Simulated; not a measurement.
**Run report: YbMn$_{2}$Sb$_{2}$, geometry relaxation (part 1 of 2)**

YbMn$_{2}$Sb$_{2}$ (5 atoms in the cell), computed with DFT PBE, scalar-relativistic, plane waves, PAW, spin-polarised.

The structure derives from an entry of the Crystallography Open Database. Figures and captions count atoms from 1; the log counts them from 0 in places.

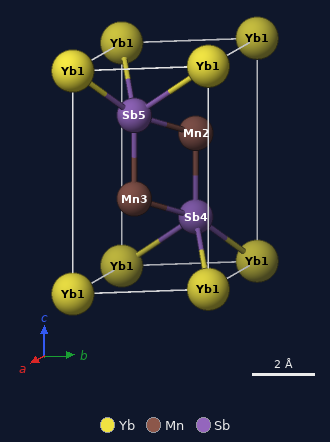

Figure 1. The structure as given in the input (ball-and-stick view of the cell of the calculation, seen slightly off an axis; atoms are numbered from 1 in the order of the input). Near neighbours in the crystal (not all of them lie inside the picture): Yb has 6 Sb at 3.18 Å; Mn has 4 Sb at 2.76 to 2.79 Å; Sb has 4 Mn at 2.76 to 2.79 Å and 3 Yb at 3.18 Å.

### Input file
```yaml
crystal:
  lattice:
    - [4.4778377716, 0.0, 0.0]
    - [-2.2389188858, 3.8779212642, 0.0]
    - [0.0, 0.0, 7.4581807205]
  atoms:
    - { symbol: Yb, position: [0.0, 0.0, 0.0] }
    - { symbol: Mn, position: [0.3333333333, 0.6666666667, 0.6224649067], spin: 4.35 }
    - { symbol: Mn, position: [0.6666666667, 0.3333333333, 0.3775350933], spin: 4.35 }
    - { symbol: Sb, position: [0.3333333333, 0.6666666667, 0.248245139] }
    - { symbol: Sb, position: [0.6666666667, 0.3333333333, 0.751754861] }
basis:
  ecutwfc: 420
  ecutrho_ratio: 4
kpoints:
  mp_grid: { grid: [10, 10, 6] }
hamiltonian:
  xc: pbe
scf:
  occupations: { method: gaussian, width: 0.05 }
output:
  forces: true
  stress: true
  eigenvalues: true
  populations: true
magnetization:
  spin_polarized: true
relax:
  f_tol: 0.01
  max_steps: 40
  cell: { stress_tol: 0.1, fix: [volume] }
```

Command:
```bash
dft run input.yaml --threads 4 --pin off --max-ram 10240MiB --backend cpu --events-out ev --progress --plain --runs-dir out
```

### What the program printed
```
Yb: projections on atomic orbitals take those of the free atom [Kr 4d10] 4f14 5s2 5p6 5d0 6s2, of charge +0.00 (hamiltonian.pseudopotentials.projection_atoms); the dataset's partial waves leave at most 1.5e-4 of an orbital's norm unspanned inside its sphere
Engine: dft, x86_64-unknown-linux-gnu
Pseudopotentials: kind: paw
Pseudopotential: Yb, paw, valence charge 24, recommended cutoff 420 eV (normal), Yb.paw
Pseudopotential: Mn, paw, valence charge 15, recommended cutoff 420 eV (normal), Mn.paw
Pseudopotential: Sb, paw, valence charge 15, recommended cutoff 420 eV (normal), Sb.paw
Functional definition: PBE
  parameter kappa = 0.804
  parameter beta = 0.06672455060314922
  exchange = pbe_x(kappa = kappa, mu = beta*pi^2/3)
  correlation = pbe_c(beta = beta)
Crystal: 5 atoms, lattice volume = 129.509 Å³
Basis set: ecut = 420 eV, 2563 PW (Γ), exchange–correlation on 60×60×100 points (8 copies of the dense FFT grid, shifted against one another)
Bands: 56, of which v1, the nominal top of the filled ones, is band 42 counted from 1 (41 counted from 0)
Symmetry: 12 space group operations
Space group: P-3m1 (ITA 164), of the structure as read, at distance tolerance 5.1e-5 Å
Magnetic group: BNS 164.85 (UNI 1315), of the structure as read, at distance tolerance 5.1e-5 Å
k-points: 72 of 600
Non-local potential: Yb, projectors of the file, l = 0: 3, l = 1: 2, l = 2: 2, l = 3: 3
Non-local potential: Mn, projectors of the file, l = 0: 3, l = 1: 2, l = 2: 3, l = 3: 1
Non-local potential: Sb, projectors of the file, l = 0: 2, l = 1: 2, l = 2: 2, l = 3: 2
PAW form: soft (Blöchl's): semilocal exchange-correlation on the pseudo side does not see the compensation charge
PAW one-centre angular grid: Yb, 590 points (default); XC on 64 Gauss nodes
PAW one-centre angular grid: Mn, 590 points (default); XC on 64 Gauss nodes
PAW one-centre angular grid: Sb, 590 points (default); XC on 64 Gauss nodes
Initial density: superposition of atomic densities (chi_scale 0.1, normalization cell)
Starting moments: Σ|m| = 8.7 μB on 2 of 5 sites
Initial wavefunctions: pseudopotential atomic-orbital guess
Functional: x = pbe(κ = 0.804, μ = 0.2195149727645171), c = pbe(β = 0.06672455060314922)
iter 1 solved again at ethr=1.01e-3 eV; its pass at ethr=3.10e-3 eV (dr2=8.52e-1 eV) is discarded
SCF iter   1: F=—  HF=-34561.591258 eV  |F-HF|=—  |Δ(HF+E_count)|=         —  Δρ=1.58e-2 (↑1.58e-2 ↓1.12e-2)  dr2=8.47e-1  dr2_m=4.81e-2  M=8.927 μB ∫|m|=9.033 μB  β_m=0.30  ethr=1.01e-3  ⟨swp⟩=1.7  Hψ=44085  notcnv=0
Mixer restart at iter 1: flushing history
preconditioner: auto → Kerker (q_TF=auto, 2.538 Å⁻¹)  [metal: Δε(μ)=0.011 eV  Ē_g=5.627 eV  σ=0.050 eV  W_gap=0.12  n_scr=36 (ndim 8)  ℏωp=20.6 eV  f_vac=0.010  D(μ)=5.44/eV (n_scr^D=36)]
spin=Collinear: Kerker preconditioning applied to the charge; magnetization (m = ρ↑ − ρ↓) channel mixes plain (no charge-response kernel on spin).
SCF iter   2: F=—  HF=-34561.923025 eV  |F-HF|=—  |Δ(HF+E_count)|=   3.32e-1  Δρ=1.03e-2 (↑1.03e-2 ↓8.88e-3)  dr2=5.33e-1  dr2_m=1.55e-2  M=8.881 μB ∫|m|=9.023 μB  β_m=0.59  ethr=1.01e-3  ⟨swp⟩=2.7  Hψ=12782  notcnv=0
SCF iter   3: F=—  HF=-34562.471583 eV  |F-HF|=—  |Δ(HF+E_count)|=   5.49e-1  Δρ=6.80e-3 (↑6.09e-3 ↓6.80e-3)  dr2=3.19e-1  dr2_m=9.26e-3  M=8.740 μB ∫|m|=8.963 μB  β_m=0.49  ethr=6.35e-4  ⟨swp⟩=3.8  Hψ=16749  notcnv=0  defer=780
SCF iter   4: F=—  HF=-34562.405400 eV  |F-HF|=—  |Δ(HF+E_count)|=   6.62e-2  Δρ=4.89e-3 (↑3.85e-3 ↓4.89e-3)  dr2=9.41e-2  dr2_m=1.28e-2  M=8.710 μB ∫|m|=8.949 μB  β_m=0.74  ethr=3.79e-4  ⟨swp⟩=3.3  Hψ=15175  notcnv=0  defer=780
SCF iter   5: F=—  HF=-34562.422764 eV  |F-HF|=—  |Δ(HF+E_count)|=         —  Δρ=2.60e-3 (↑2.60e-3 ↓1.74e-3)  dr2=2.01e-2  dr2_m=4.73e-4  M=8.698 μB ∫|m|=8.931 μB  β_m=0.74  ethr=1.12e-4  ⟨swp⟩=2.4  Hψ=13132  notcnv=0  defer=766
Mixer restart at iter 5: flushing history
SCF iter   6: F=—  HF=-34562.440429 eV  |F-HF|=—  |Δ(HF+E_count)|=   1.77e-2  Δρ=1.26e-3 (↑1.26e-3 ↓6.69e-4)  dr2=3.78e-3  dr2_m=4.50e-4  M=8.716 μB ∫|m|=8.945 μB  β_m=0.65  ethr=2.39e-5  ⟨swp⟩=3.0  Hψ=16291  notcnv=0  defer=766
SCF iter   7: F=—  HF=-34562.435856 eV  |F-HF|=—  |Δ(HF+E_count)|=   4.57e-3  Δρ=1.42e-3 (↑1.42e-3 ↓1.27e-3)  dr2=1.13e-2  dr2_m=1.36e-4  M=8.729 μB ∫|m|=8.954 μB  β_m=0.60  ethr=4.51e-6  ⟨swp⟩=2.9  Hψ=17431  notcnv=0  defer=773
SCF iter   8: F=—  HF=-34562.439345 eV  |F-HF|=—  |Δ(HF+E_count)|=   3.49e-3  Δρ=8.75e-4 (↑8.75e-4 ↓7.67e-4)  dr2=5.26e-3  dr2_m=4.12e-5  M=8.739 μB ∫|m|=8.961 μB  β_m=0.63  ethr=4.51e-6  ⟨swp⟩=2.7  Hψ=14915  notcnv=0  defer=773
SCF iter   9: F=—  HF=-34562.440495 eV  |F-HF|=—  |Δ(HF+E_count)|=   1.15e-3  Δρ=4.14e-4 (↑4.14e-4 ↓2.65e-4)  dr2=1.27e-3  dr2_m=1.38e-5  M=8.751 μB ∫|m|=8.970 μB  β_m=0.67  ethr=4.51e-6  ⟨swp⟩=2.0  Hψ=15563  notcnv=0  defer=772
SCF iter  10: F=—  HF=-34562.440400 eV  |F-HF|=—  |Δ(HF+E_count)|=   9.52e-5  Δρ=2.02e-4 (↑1.14e-4 ↓2.02e-4)  dr2=1.76e-4  dr2_m=1.65e-5  M=8.744 μB ∫|m|=8.964 μB  β_m=0.83  ethr=1.51e-6  ⟨swp⟩=2.0  Hψ=12869  notcnv=0  defer=772
SCF iter  11: F=—  HF=-34562.440417 eV  |F-HF|=—  |Δ(HF+E_count)|=   1.73e-5  Δρ=8.00e-5 (↑8.00e-5 ↓5.48e-5)  dr2=2.53e-5  dr2_m=5.88e-7  M=8.741 μB ∫|m|=8.962 μB  β_m=0.92  ethr=2.10e-7  ⟨swp⟩=2.0  Hψ=13007  notcnv=0  defer=772
SCF iter  12: F=—  HF=-34562.440426 eV  |F-HF|=—  |Δ(HF+E_count)|=   8.97e-6  Δρ=4.23e-5 (↑4.23e-5 ↓3.20e-5)  dr2=9.25e-6  dr2_m=1.32e-7  M=8.740 μB ∫|m|=8.962 μB  β_m=0.96  ethr=3.01e-8  ⟨swp⟩=2.0  Hψ=13951  notcnv=0  defer=772
SCF iter  13: F=—  HF=-34562.440430 eV  |F-HF|=—  |Δ(HF+E_count)|=   3.98e-6  Δρ=1.48e-5 (↑1.05e-5 ↓1.48e-5)  dr2=1.42e-6  dr2_m=2.78e-8  M=8.740 μB ∫|m|=8.962 μB  β_m=0.98  ethr=1.10e-8  ⟨swp⟩=2.0  Hψ=13950  notcnv=0  defer=772
SCF iter  14: F=—  HF=-34562.440430 eV  |F-HF|=—  |Δ(HF+E_count)|=   1.27e-7  Δρ=8.87e-6 (↑4.49e-6 ↓8.87e-6)  dr2=3.30e-7  dr2_m=2.22e-8  M=8.740 μB ∫|m|=8.962 μB  β_m=0.99  ethr=1.69e-9  ⟨swp⟩=2.0  Hψ=13811  notcnv=0  defer=772
SCF iter  15: F=—  HF=-34562.440430 eV  |F-HF|=—  |Δ(HF+E_count)|=   3.94e-8  Δρ=3.29e-6 (↑2.21e-6 ↓3.29e-6)  dr2=7.37e-8  dr2_m=2.65e-9  M=8.740 μB ∫|m|=8.962 μB  β_m=0.99  ethr=3.93e-10  ⟨swp⟩=2.0  Hψ=12321  notcnv=0  defer=772
SCF iter  16: F=—  HF=-34562.440430 eV  |F-HF|=—  |Δ(HF+E_count)|=   2.93e-8  Δρ=1.95e-6 (↑1.95e-6 ↓1.79e-6)  dr2=2.07e-8  dr2_m=1.63e-10  M=8.740 μB ∫|m|=8.962 μB  β_m=0.80  ethr=8.78e-11  ⟨swp⟩=2.5  Hψ=14215  notcnv=0  defer=772
SCF iter  17: F=—  HF=-34562.440430 eV  |F-HF|=—  |Δ(HF+E_count)|=   1.39e-9  Δρ=5.47e-6 (↑5.47e-6 ↓4.27e-6)  dr2=1.50e-7  dr2_m=1.90e-9  M=8.740 μB ∫|m|=8.962 μB  β_m=0.65  ethr=2.46e-11  ⟨swp⟩=2.9  Hψ=14375  notcnv=0  defer=772
SCF iter  18: F=-34562.440430 eV  HF=-34562.440430 eV  |F-HF|=5.86e-9  |Δ(HF+E_count)|=   8.02e-9  Δρ=8.45e-7 (↑8.45e-7 ↓6.16e-7)  dr2=4.64e-9  dr2_m=2.61e-11  M=8.740 μB ∫|m|=8.962 μB  ethr=2.46e-11  ⟨swp⟩=10.2  Hψ=37785  notcnv=0
SCF 1 converged in 18 iterations: F = -34562.440430 eV  dr2 = 4.64e-9
  greatest PAW one-centre occupation: 1.003 electrons in one spin orbital (limit 2), on the Mn atom at site 2 (counted from 0), in its partial waves of l = 1
relax step   1: F+E_penalty+E_count = -34562.44042999 eV  Δ(F+E_penalty+E_count) = +0.000e0 eV  max|allowed force component| = 3.158e-2 eV/Å  Δτ_max = 0.0000 Å  P = -0.841 GPa  Ω = 129.509 Å³  fix = [volume]  reactions: volume -0.841 GPa  (18 SCF iters, dr2 threshold 1.00e-7 eV, accepted)
Initial density: handed on by an earlier stage of this run
Starting moments: Σ|m| = 8.7 μB on 2 of 5 sites; this step starts from the density that it was given
Initial wavefunctions: those handed on with the density
iter 1 solved again at ethr=5.76e-7 eV; its pass at ethr=3.10e-3 eV (dr2=4.84e-4 eV) is discarded
SCF iter   1: F=—  HF=-34562.440585 eV  |F-HF|=—  |Δ(HF+E_count)|=         —  Δρ=4.02e-4 (↑4.02e-4 ↓3.00e-4)  dr2=4.67e-4  dr2_m=8.01e-5  M=8.731 μB ∫|m|=8.952 μB  β_m=0.65  ethr=5.76e-7  ⟨swp⟩=2.1  Hψ=32174  notcnv=0
preconditioner: auto → Kerker (q_TF=auto, 2.133 Å⁻¹)  [metal: Δε(μ)=0.009 eV  Ē_g=5.660 eV  σ=0.050 eV  W_gap=0.10  n_scr=22 (ndim 8)  ℏωp=20.6 eV  f_vac=0.022  D(μ)=3.91/eV (n_scr^D=22)]
spin=Collinear: Kerker preconditioning applied to the charge; magnetization (m = ρ↑ − ρ↓) channel mixes plain (no charge-response kernel on spin).
SCF iter   2: F=—  HF=-34562.440860 eV  |F-HF|=—  |Δ(HF+E_count)|=   2.75e-4  Δρ=1.06e-3 (↑1.06e-3 ↓8.38e-4)  dr2=5.43e-3  dr2_m=4.35e-5  M=8.723 μB ∫|m|=8.950 μB  β_m=0.21  ethr=5.57e-7  ⟨swp⟩=2.2  Hψ=13866  notcnv=0  recentre
SCF iter   3: F=—  HF=-34562.440567 eV  |F-HF|=—  |Δ(HF+E_count)|=   2.92e-4  Δρ=3.21e-4 (↑3.21e-4 ↓2.48e-4)  dr2=3.44e-4  dr2_m=4.17e-5  M=8.731 μB ∫|m|=8.952 μB  β_m=0.15  ethr=5.57e-7  ⟨swp⟩=2.2  Hψ=13904  notcnv=0
SCF iter   4: F=—  HF=-34562.440550 eV  |F-HF|=—  |Δ(HF+E_count)|=   1.71e-5  Δρ=1.61e-4 (↑1.45e-4 ↓1.61e-4)  dr2=1.80e-4  dr2_m=1.91e-5  M=8.729 μB ∫|m|=8.950 μB  β_m=0.12  ethr=4.10e-7  ⟨swp⟩=1.0  Hψ=8092  notcnv=0
SCF iter   5: F=—  HF=-34562.440550 eV  |F-HF|=—  |Δ(HF+E_count)|=   6.27e-8  Δρ=1.14e-4 (↑1.14e-4 ↓8.96e-5)  dr2=6.14e-5  dr2_m=7.03e-6  M=8.728 μB ∫|m|=8.949 μB  β_m=0.24  ethr=2.14e-7  ⟨swp⟩=1.6  Hψ=8966  notcnv=0
SCF iter   6: F=—  HF=-34562.440539 eV  |F-HF|=—  |Δ(HF+E_count)|=   1.13e-5  Δρ=5.91e-5 (↑5.91e-5 ↓5.37e-5)  dr2=1.38e-5  dr2_m=2.38e-7  M=8.727 μB ∫|m|=8.947 μB  β_m=0.29  ethr=7.31e-8  ⟨swp⟩=2.0  Hψ=13204  notcnv=0
SCF iter   7: F=—  HF=-34562.440538 eV  |F-HF|=—  |Δ(HF+E_count)|=   1.44e-6  Δρ=2.71e-5 (↑2.71e-5 ↓2.10e-5)  dr2=2.34e-6  dr2_m=8.23e-8  M=8.727 μB ∫|m|=8.947 μB  β_m=0.43  ethr=1.64e-8  ⟨swp⟩=2.0  Hψ=10148  notcnv=0
SCF iter   8: F=—  HF=-34562.440539 eV  |F-HF|=—  |Δ(HF+E_count)|=   1.44e-6  Δρ=1.13e-5 (↑8.08e-6 ↓1.13e-5)  dr2=2.69e-7  dr2_m=3.84e-8  M=8.728 μB ∫|m|=8.948 μB  β_m=0.72  ethr=2.79e-9  ⟨swp⟩=2.1  Hψ=12737  notcnv=0
SCF iter   9: F=—  HF=-34562.440540 eV  |F-HF|=—  |Δ(HF+E_count)|=   1.09e-6  Δρ=7.33e-6 (↑7.33e-6 ↓5.61e-6)  dr2=6.66e-8  dr2_m=3.71e-8  M=8.728 μB ∫|m|=8.948 μB  β_m=0.83  ethr=3.20e-10  ⟨swp⟩=2.1  Hψ=14016  notcnv=0
SCF iter  10: F=—  HF=-34562.440540 eV  |F-HF|=—  |Δ(HF+E_count)|=   8.47e-8  Δρ=3.42e-6 (↑3.42e-6 ↓2.50e-6)  dr2=4.37e-8  dr2_m=1.66e-9  M=8.728 μB ∫|m|=8.948 μB  β_m=0.91  ethr=7.92e-11  ⟨swp⟩=2.2  Hψ=13761  notcnv=0
SCF iter  11: F=-34562.440540 eV  HF=-34562.440540 eV  |F-HF|=1.38e-9  |Δ(HF+E_count)|=   3.33e-9  Δρ=4.49e-7 (↑4.49e-7 ↓4.14e-7)  dr2=6.75e-10  dr2_m=8.14e-11  M=8.728 μB ∫|m|=8.948 μB  ethr=5.21e-11  ⟨swp⟩=3.6  Hψ=31738  notcnv=0
SCF 2 converged in 11 iterations: F = -34562.440540 eV  dr2 = 6.75e-10
relax step   2: F+E_penalty+E_count = -34562.44054014 eV  Δ(F+E_penalty+E_count) = -1.102e-4 eV  max|allowed force component| = 1.994e-2 eV/Å  Δτ_max = 0.0085 Å  P = -0.805 GPa  Ω = 129.509 Å³  energy of the carried Pulay correction = +3.569e-17 eV  fix = [volume]  reactions: volume -0.805 GPa  (11 SCF iters, dr2 threshold 6.23e-8 eV, accepted)
iter 1 solved again at ethr=1.07e-7 eV; its pass at ethr=3.10e-3 eV (dr2=8.95e-5 eV) is discarded
SCF iter   1: F=—  HF=-34562.440615 eV  |F-HF|=—  |Δ(HF+E_count)|=         —  Δρ=1.60e-4 (↑1.60e-4 ↓1.19e-4)  dr2=8.65e-5  dr2_m=1.30e-5  M=8.733 μB ∫|m|=8.953 μB  β_m=0.65  ethr=1.07e-7  ⟨swp⟩=2.0  Hψ=31195  notcnv=0
preconditioner: auto → Kerker (q_TF=auto, 2.133 Å⁻¹)  [metal: Δε(μ)=0.009 eV  Ē_g=5.656 eV  σ=0.050 eV  W_gap=0.10  n_scr=22 (ndim 8)  ℏωp=20.6 eV  f_vac=0.022  D(μ)=3.93/eV (n_scr^D=34)]
spin=Collinear: Kerker preconditioning applied to the charge; magnetization (m = ρ↑ − ρ↓) channel mixes plain (no charge-response kernel on spin).
SCF iter   2: F=—  HF=-34562.440655 eV  |F-HF|=—  |Δ(HF+E_count)|=   3.95e-5  Δρ=4.03e-4 (↑4.03e-4 ↓3.21e-4)  dr2=8.00e-4  dr2_m=6.63e-6  M=8.736 μB ∫|m|=8.954 μB  β_m=0.27  ethr=1.03e-7  ⟨swp⟩=2.1  Hψ=13832  notcnv=0  recentre
SCF iter   3: F=—  HF=-34562.440611 eV  |F-HF|=—  |Δ(HF+E_count)|=   4.37e-5  Δρ=1.25e-4 (↑1.25e-4 ↓1.02e-4)  dr2=5.99e-5  dr2_m=6.42e-6  M=8.733 μB ∫|m|=8.953 μB  β_m=0.15  ethr=1.03e-7  ⟨swp⟩=2.2  Hψ=13838  notcnv=0
SCF iter   4: F=—  HF=-34562.440606 eV  |F-HF|=—  |Δ(HF+E_count)|=   4.44e-6  Δρ=5.65e-5 (↑4.82e-5 ↓5.65e-5)  dr2=2.71e-5  dr2_m=2.21e-6  M=8.734 μB ∫|m|=8.954 μB  β_m=0.32  ethr=7.13e-8  ⟨swp⟩=1.1  Hψ=8106  notcnv=0
SCF iter   5: F=—  HF=-34562.440605 eV  |F-HF|=—  |Δ(HF+E_count)|=   1.85e-6  Δρ=2.64e-5 (↑2.64e-5 ↓1.68e-5)  dr2=2.54e-6  dr2_m=5.42e-8  M=8.734 μB ∫|m|=8.954 μB  β_m=0.37  ethr=3.23e-8  ⟨swp⟩=2.0  Hψ=12117  notcnv=0
SCF iter   6: F=—  HF=-34562.440604 eV  |F-HF|=—  |Δ(HF+E_count)|=   6.97e-7  Δρ=1.80e-5 (↑1.80e-5 ↓1.63e-5)  dr2=1.52e-6  dr2_m=1.18e-8  M=8.734 μB ∫|m|=8.955 μB  β_m=0.42  ethr=3.02e-9  ⟨swp⟩=2.2  Hψ=12750  notcnv=0
SCF iter   7: F=—  HF=-34562.440604 eV  |F-HF|=—  |Δ(HF+E_count)|=   8.19e-8  Δρ=6.70e-6 (↑3.76e-6 ↓6.70e-6)  dr2=5.62e-8  dr2_m=1.39e-8  M=8.734 μB ∫|m|=8.954 μB  β_m=0.71  ethr=1.81e-9  ⟨swp⟩=1.0  Hψ=8074  notcnv=0
SCF iter   8: F=—  HF=-34562.440604 eV  |F-HF|=—  |Δ(HF+E_count)|=   2.21e-7  Δρ=4.87e-6 (↑2.95e-6 ↓4.87e-6)  dr2=5.81e-8  dr2_m=5.16e-9  M=8.734 μB ∫|m|=8.954 μB  β_m=0.71  ethr=6.69e-11  ⟨swp⟩=2.1  Hψ=14190  notcnv=0
SCF iter   9: F=—  HF=-34562.440604 eV  |F-HF|=—  |Δ(HF+E_count)|=   5.86e-8  Δρ=1.72e-6 (↑1.65e-6 ↓1.72e-6)  dr2=1.73e-9  dr2_m=2.91e-9  M=8.734 μB ∫|m|=8.954 μB  β_m=0.85  ethr=6.69e-11  ⟨swp⟩=2.1  Hψ=12338  notcnv=0
SCF iter  10: F=-34562.440604 eV  HF=-34562.440604 eV  |F-HF|=1.56e-9  |Δ(HF+E_count)|=   6.34e-9  Δρ=6.80e-7 (↑6.80e-7 ↓4.35e-7)  dr2=1.51e-9  dr2_m=3.06e-11  M=8.734 μB ∫|m|=8.954 μB  ethr=2.06e-12  ⟨swp⟩=3.0  Hψ=34759  notcnv=0
SCF 3 converged in 10 iterations: F = -34562.440604 eV  dr2 = 1.51e-9
relax step   3: F+E_penalty+E_count = -34562.44060412 eV  Δ(F+E_penalty+E_count) = -6.397e-5 eV  max|allowed force component| = 9.662e-4 eV/Å  Δτ_max = 0.0032 Å  P = -0.818 GPa  Ω = 129.509 Å³  fix = [volume]  reactions: volume -0.818 GPa  (10 SCF iters, dr2 threshold 2.48e-8 eV, accepted)
Initial wavefunctions: pseudopotential atomic-orbital guess (no wavefunctions were taken with the density)
iter 1 solved again at ethr=2.77e-7 eV; its pass at ethr=3.10e-3 eV (dr2=2.33e-4 eV) is discarded
```

The PBE fixed-volume relaxation behind this (5 atoms in its input) took 63 s of wall time on 4 threads of Intel Xeon 6975P-C (Granite Rapids), with a peak memory of 1.1 GiB. The host was shared with other jobs. The program was a development build.
